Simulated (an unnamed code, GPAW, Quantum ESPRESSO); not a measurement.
# Monolayer SrPb2N2: surface electronic structure

Aim: the bands that angle-resolved photoemission would see on monolayer SrPb2N2, and the vacuum level. Spin–orbit coupling is left out of the bands unless a step names it.

Method: DFT, LDA, plane-wave PAW, default files, scalar-relativistic, in the first sound run; inputs show where later runs differ, in the unnamed code, Quantum ESPRESSO 7.5 and GPAW 26.7.0.

**1. Set-up**

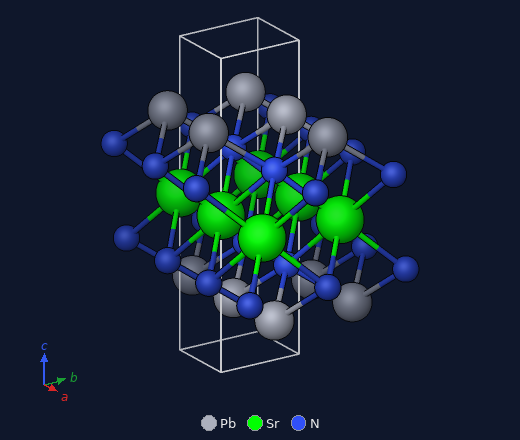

The cell as given, slightly off an axis (lead light grey, strontium green, nitrogen blue). 2×1×1 cells are drawn. Some periodic images of atoms are drawn too.

**2. The crystal that the slab is cut from**

The crystal itself, as given and without relaxation, is the reference for what the surface changes.

The input, input.yaml:

```yaml
crystal:
  lattice:
    - [3.5824279516, 0.0, 0.0]
    - [-1.7912139758, 3.1024736133, 0.0]
    - [0.0, 0.0, 9.4849625017]
  atoms:
    - { symbol: Pb, position: [0.3333333333, 0.6666666667, 0.80613513] }
    - { symbol: Pb, position: [0.6666666667, 0.3333333333, 0.19386487] }
    - { symbol: Sr, position: [0.0, 0.0, 0.5] }
    - { symbol: "N", position: [0.3333333333, 0.6666666667, 0.32767127] }
    - { symbol: "N", position: [0.6666666667, 0.3333333333, 0.67232873] }
kpoints:
  mp_grid: { grid: [12, 12, 4] }
scf:
  occupations: { method: fermi_dirac, width: 0.02 }
  n_extra_bands: 12
hamiltonian:
  xc: lda
  pseudopotentials: { kind: paw }
output:
  forces: true
  stress: true
  efg: { contact_densities: true }
  dos:
    projected: true
    de: 0.05
    e_range: [-30, 12]
    nscf_kmesh: { grid: [12, 12, 4] }
```

Launch:

```console
> dft run input.yaml --threads 4 --pin off --max-ram 12288MiB --backend cpu --events-out ev --progress --plain --runs-dir out
```

Numbers of over 12 decimals in the logs are rounded to 6 here.

Output:

```text
scf.n_extra_bands = 12 over 24 filled bands (N_el = 48.0): the run solves 36 bands
Sr, Pb: output.efg is read without spin–orbit coupling, which moves field gradients at and beside such atoms by some per cent and up to a factor of two; PAW files take it under magnetization.noncollinear and magnetization.spin_orbit
Engine: dft, x86_64-unknown-linux-gnu
Pseudopotentials: kind: paw
Pseudopotential: Pb, paw, valence charge 14, recommended cutoff 420 eV (normal), Pb.paw
Pseudopotential: Sr, paw, valence charge 10, recommended cutoff 420 eV (normal), Sr.paw
Pseudopotential: N, paw, valence charge 5, recommended cutoff 420 eV (normal), N.paw
Functional definition: SPW92
  exchange = slater_x
  correlation = pw_c
Crystal: 5 atoms, lattice volume = 105.420 Å³
Basis set: ecut = 420 eV, 2017 PW (Γ)
Bands: 36, of which v1, the nominal top of the filled ones, is band 24 counted from 1 (23 counted from 0)
Symmetry: 12 space group operations
Space group: P-3m1 (ITA 164), of the structure as read, at distance tolerance 4.7e-5 Å
k-points: 69 of 576
Non-local potential: Pb, projectors of the file, l = 0: 2, l = 1: 2, l = 2: 2, l = 3: 2
Non-local potential: Sr, projectors of the file, l = 0: 3, l = 1: 2, l = 2: 2
Non-local potential: N, projectors of the file, l = 0: 2, l = 1: 2, l = 2: 1
PAW form: soft (Blöchl's): semilocal exchange-correlation on the pseudo side does not see the compensation charge
PAW frozen core: Pb, regenerated for the run's functional, and the local potential with it (the file was generated under x = pbe(κ = 0.804, μ = 0.219515), c = pbe(β = 0.066725))
PAW frozen core: Sr, regenerated for the run's functional, and the local potential with it (the file was generated under x = pbe(κ = 0.804, μ = 0.219515), c = pbe(β = 0.066725))
PAW frozen core: N, regenerated for the run's functional, and the local potential with it (the file was generated under x = pbe(κ = 0.804, μ = 0.219515), c = pbe(β = 0.066725))
PAW one-centre angular grid: Pb, 590 points (default); XC on 64 Gauss nodes
PAW one-centre angular grid: Sr, 110 points (default); XC on 64 Gauss nodes
PAW one-centre angular grid: N, 110 points (default); XC on 64 Gauss nodes
Initial density: superposition of atomic densities (neutral atoms: chi_scale 0, normalization atom), corrected by the library's trained network
Initial wavefunctions: pseudopotential atomic-orbital guess
Functional: x = slater, c = lda
SCF iter   1: F=—  HF=-27397.790731 eV  |F-HF|=—  |Δ(HF+E_count)|=         —  Δρ=1.16e-2  dr2=1.84e-1  ethr=1.77e-3  ⟨swp⟩=8.4  Hψ=14828  notcnv=0  defer=57
preconditioner: auto → Resta (q_TF=auto, 2.393 Å⁻¹)  ε∞=3.1  [insulator: Δε(μ)=0.201 eV  Ē_g=16.860 eV  σ=0.020 eV  W_gap=0.99  n_scr=24 (ndim 8)  ℏωp=24.5 eV  f_vac=0.015  D(μ)=0.00/eV (n_scr^D=0)  ε∞_Penn≈3.1]
SCF iter   2: F=—  HF=-27397.752980 eV  |F-HF|=—  |Δ(HF+E_count)|=   3.78e-2  Δρ=5.80e-3  dr2=6.41e-2  ethr=3.83e-4  ⟨swp⟩=2.2  Hψ=4017  notcnv=0  defer=336
SCF iter   3: F=—  HF=-27397.745060 eV  |F-HF|=—  |Δ(HF+E_count)|=   7.92e-3  Δρ=2.44e-3  dr2=7.61e-3  ethr=1.34e-4  ⟨swp⟩=2.0  Hψ=2957  notcnv=0  defer=336
SCF iter   4: F=—  HF=-27397.743807 eV  |F-HF|=—  |Δ(HF+E_count)|=   1.25e-3  Δρ=9.92e-4  dr2=9.49e-4  ethr=1.58e-5  ⟨swp⟩=1.5  Hψ=2312  notcnv=0  defer=336
SCF iter   5: F=—  HF=-27397.743605 eV  |F-HF|=—  |Δ(HF+E_count)|=   2.01e-4  Δρ=2.08e-4  dr2=5.31e-5  ethr=1.98e-6  ⟨swp⟩=1.6  Hψ=2266  notcnv=0  defer=336
SCF iter   6: F=—  HF=-27397.743597 eV  |F-HF|=—  |Δ(HF+E_count)|=   7.93e-6  Δρ=3.25e-5  dr2=9.55e-7  ethr=1.11e-7  ⟨swp⟩=2.1  Hψ=2834  notcnv=0  defer=336
SCF iter   7: F=-27397.743598 eV  HF=-27397.743598 eV  |F-HF|=2.42e-8  |Δ(HF+E_count)|=   3.16e-7  Δρ=8.01e-6  dr2=8.11e-8  ethr=2.08e-10  ⟨swp⟩=13.1  Hψ=15948  notcnv=0
SCF 1 converged in 7 iterations: F = -27397.743598 eV  dr2 = 8.11e-8
  greatest PAW one-centre occupation: 0.987 electrons in one spin orbital (limit 2), on the Sr atom at site 2 (counted from 0), in its partial waves of l = 0
NSCF: frozen V_eff on 69 k-points
SCF converged after 7 iterations
Free energy (F): -27397.743598 eV
Harris-Foulkes:  -27397.743598 eV  (|F-HF|=2.42e-8)
Internal energy: -27397.743597 eV  (E = F + TS)
E sigma→0 (E₀):  -27397.743597 eV
Entropy (-TS):   -0.000000 eV (-0.000 meV/atom)
Fermi energy:    9.353089 eV
--- Per-component energies (eV) ---
  E_band       = -151.371791
  E_kinetic    = 1080.191453
  E_local      = -3336.964896  (includes V_loc(G=0)·N_el)
  E_nonlocal   = 1009.012985
  E_hartree    = 1216.747684
  E_xc         = -728.331975
  E_vxc        = -580.304062  (∫ρ·V_xc dr)
  E_paw        = -23037.965808  (= ΣΔE_a)
  E_vpaw       = -756.806012  (= ΣTr[D̂ρ^β])
  E_aug_tail   = 0.000267  (compensation charges beyond the density's cutoff)
  E_ewald      = -3600.732104
  E_core_change = 0.298796  (= ΣΔE_core)
  E_smearing   = -0.000000  (= −TS)
  E_closure    = 0.000000  (closes the sum)
  Σ components = -27397.743598   (vs F -27397.743598, Δ=0.00e0)
--- Forces (eV/Å), atoms counted from 1 ---
  atom   1  Pb    -0.00000000     0.00000000    -0.28862061
  atom   2  Pb     0.00000000    -0.00000000     0.28862061
  atom   3  Sr     0.00000000     0.00000000     0.00000000
  atom   4  N     -0.00000000     0.00000000     0.04922684
  atom   5  N     -0.00000000    -0.00000000    -0.04922684
  max |Σ_I F_I| component: 1.79e-17 eV/Å
--- Stress (GPa, compression-positive) ---
       -4.334050      -0.000000      -0.000000
       -0.000000      -4.334050      -0.000000
       -0.000000       0.000000      -4.385267
  P = ⅓ Tr σ = -4.3511 GPa (-43.511 kbar)
--- PAW observables at the nuclei: V_zz in 10²¹ V/m², potentials from the cell's mean, atoms counted from 1 ---
  atom   1  Pb V_zz =   -23.307428   η = 0.0000   by run symmetry: allowed
            electrostatic potential = -17479.678863 V   contact ρ = 16469036.960057 e/Å³
  atom   2  Pb V_zz =   -23.307428   η = 0.0000   by run symmetry: allowed
            electrostatic potential = -17479.678863 V   contact ρ = 16469036.960057 e/Å³
  atom   3  Sr V_zz =    -3.405095   η = 0.0000   by run symmetry: allowed
            electrostatic potential = -5513.605218 V   contact ρ = 399269.452785 e/Å³
  atom   4  N  V_zz =    -1.477990   η = 0.0000   by run symmetry: allowed
            electrostatic potential = -518.551965 V   contact ρ = 1394.436488 e/Å³
  atom   5  N  V_zz =    -1.477990   η = 0.0000   by run symmetry: allowed
            electrostatic potential = -518.551965 V   contact ρ = 1394.436488 e/Å³
--- Band table (eV; the first three rows and the last of 69) ---
  k-point 0: bands = [... 20 lower, 7.7674, 8.2977, 8.2977, 9.1864, 9.5190, 12.0185, 13.2279, 14.4079, ... 8 higher]
  k-point 1: bands = [... 20 lower, 7.7687, 8.2959, 8.2959, 8.6176, 10.0262, 11.8218, 13.2918, 14.4221, ... 8 higher]
  k-point 2: bands = [... 20 lower, 7.7702, 8.1519, 8.2938, 8.2938, 10.3495, 11.6019, 13.3423, 14.4363, ... 8 higher]
  k-point 68: bands = [... 20 lower, 6.7390, 6.7390, 7.8572, 7.8572, 11.0219, 11.8096, 12.1128, 12.1128, ... 8 higher]
```

It took 4.1 s on 4 threads of Intel Xeon 6975P-C (Granite Rapids), shared host; peak memory 0.67 GiB; 13 s of CPU time.

This step gave:

| Property | Result |
| --- | --- |
| free energy | -27397.7436 eV |
| Fermi energy | 9.353 eV |
| symmetry operations | 12 |
| pressure | -4.351 GPa |
| gap on the k-mesh | 0.3325 eV |
| zero of energy | valence-band maximum |
| share of occupied states in no projected shell | 0.0082 of the occupied states in the window |

The DOS has structure finer than the step of the table below, so its rows give means over 2 eV, whole bins alone (the curve runs from -18.4 to 8.24 eV). Peaks (eV: height): total -16.6: 17.8, -16.3: 65.2, -7.6: 13.9; N 2p -3.1: 2.58, -2.6: 2.75, -2.2: 4.46, -1.4: 4.18; Pb 6p 3.2: 2.06, 3.7: 1.81, 5.7: 2.96, 6.1: 2.73; Pb 6s -7.6: 9.10; N 2s -16.6: 1.45, -12.4: 2.71, -11.8: 2.67, -7.6: 1.48.

DOS against E, zero at the valence-band maximum; means over each step; 7 of 9 lines; values in states/eV/cell:

```csv
E (eV),total,N 2p,Pb 6p,Pb 6s,N 2s,Sr 5p,Sr 5s
-16,13.0,0.0829,0.0703,0.0205,0.190,0,0.0288
-14,0.218,0.00383,0.0186,0.0374,0.106,0.0148,0.0309
-12,1.78,0.0165,0.206,0.145,1.13,0.143,0.0285
-10,0,0,0,0,0,0,0
-8,1.94,0.318,0.108,1.25,0.227,0.0115,0.00884
-6,0.0566,0.00734,0.00217,0.0335,0.0127,2.8e-4,1.2e-4
-4,1.07,0.567,0.399,0.0226,0.0200,0.00973,0.0257
-2,4.17,2.81,0.890,0.164,0.0293,0.0343,0.0888
0,0.774,0.514,0.120,0.0872,0.00589,0.00499,0.0106
2,1.95,0.543,0.927,0.110,0.105,0.00914,0.0235
4,3.08,0.456,1.32,0.0811,0.105,0.00639,0.108
6,3.28,0.289,1.50,0.0192,0.0281,0.00204,0.0676
```

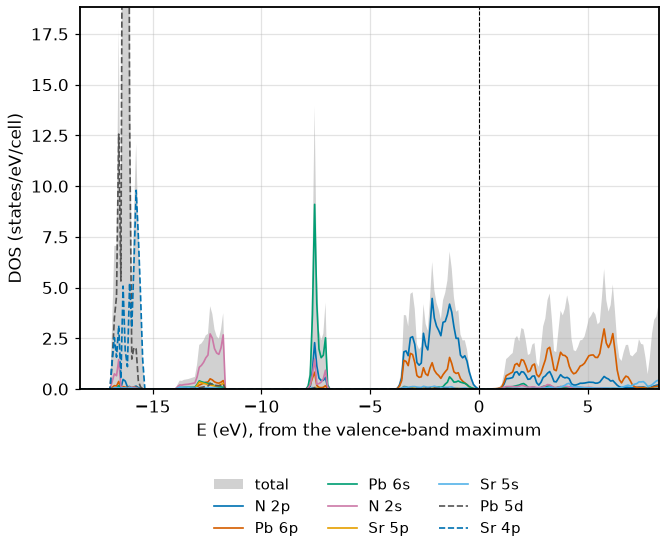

DOS against E. The peaks of deep states run off the scale.

The spectra weight each projected shell by its atomic cross section (Dirac–Hartree–Slater) and angular factor, for unpolarised light with the analyser at 45° from the beam. Broadening, on top of any smearing of the DOS itself: a Gaussian of 0.15 eV and a Lorentzian of 0.05 eV plus 0.03 times the binding energy (full widths), Fermi edge at 77 K. Curves are cut 10 eV under the photon energy, above any shell that the free atom's threshold puts out of reach, or at the lower edge of the window: 10.9 eV at 21.2 eV, 18.4 eV at 60 eV, 18.4 eV at 100 eV, 18.4 eV at 1486.7 eV and 18.4 eV at 8047.8 eV. Dipole terms alone, which is rough above 3 keV; no background, satellites or final-state effects.

Share of each shell in the spectrum's area (%), by photon energy:

```csv
shell,21.2 eV,60 eV,100 eV,1486.7 eV,8047.8 eV
Pb 6s,3.3,0.1,0.6,1.8,5.3
Pb 6p,9.0,0.3,0.6,1.1,2.8
Pb 5d,0.0,88.4,71.7,84.1,82.6
Sr 4p,0.0,1.2,4.0,10.5,8.3
N 2s,0.0,2.0,7.7,2.0,0.8
N 2p,87.6,7.9,15.3,0.3,0.0
```

At this lattice the functional leaves a pressure of -4.4 GPa, which narrows the bands against the functional's own equilibrium.

(Continued in part 2 of 7.)

[Logs are printed without paths, hosts, clocks, repeated set-up lines and the standing remarks that a program may print on its own settings, such as how far it seeks lower states.]

[Hosts, paths, dates, database ids (printed as entryN), source tags and the programs' standing remarks are cut or masked in the printed files.]

[Maps of the electrostatic potential energy from the unnamed code leave out the sawtooth potential of an applied field or a dipole correction, so their vacuum need not be flat; work functions include it.]
